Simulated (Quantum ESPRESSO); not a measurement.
# Density of states of 1T-SnBr₂ monolayer

1T-SnBr₂ monolayer, with a = 4.330 Å in the plane. Calculated in Quantum ESPRESSO with the PBEsol functional (a plane-wave cutoff of 544 eV and 6 × 6 × 1 k-points). The curves are smoothed (Gaussian, σ = 0.15 eV). Zero is the top of the valence band.

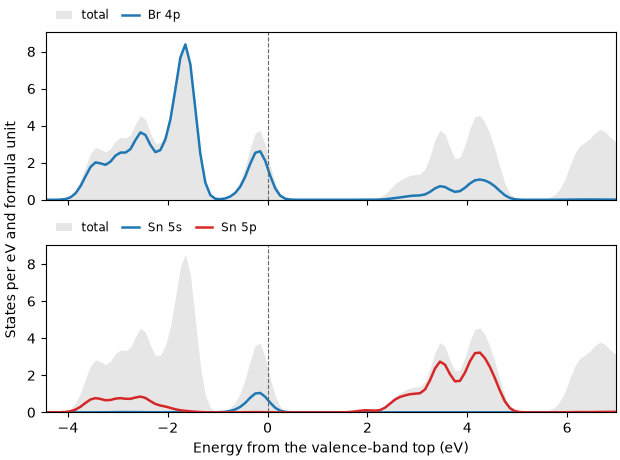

The uppermost 1 eV of the filled states is mainly Br 4p (70 %) with Sn 5s (28 %). A gap of 2.0 eV follows; the lowest empty states (up to 1.5 eV above the edge) are mostly Sn 5p (75 %) with Br 4p (17 %). Two groups of filled states stand apart in the plot, 0.6 eV from each other: 2 electrons per formula unit between −0.7 and 0.0 eV (Br 4p leads) and 10 electrons per formula unit between −3.8 and −1.3 eV (Br 4p leads). The highest peak of filled states in the plot, at about −1.6 eV, is almost purely Br 4p (98 %).

PBEsol as a rule gives too small a gap. Spin–orbit coupling is left out; with Br and Sn it would split and shift some states.

Wall times in the study that this comes from, which may hold more runs than are used here (PBEsol, SnBr2, 3 atoms, k-mesh 6×6×1, cutoff 544.2 eV), all on 4 MPI ranks of Arm Neoverse V2, shared host:

| program | run | wall time |
| --- | --- | --- |
| Quantum ESPRESSO's pw.x | SCF | 23 s |
| Quantum ESPRESSO's projwfc.x | projections | 0.98 s |

Each time is that of one step. Some steps read the files of earlier runs, which need not all be listed here.

[This study's Quantum ESPRESSO runs used version 7.5.]
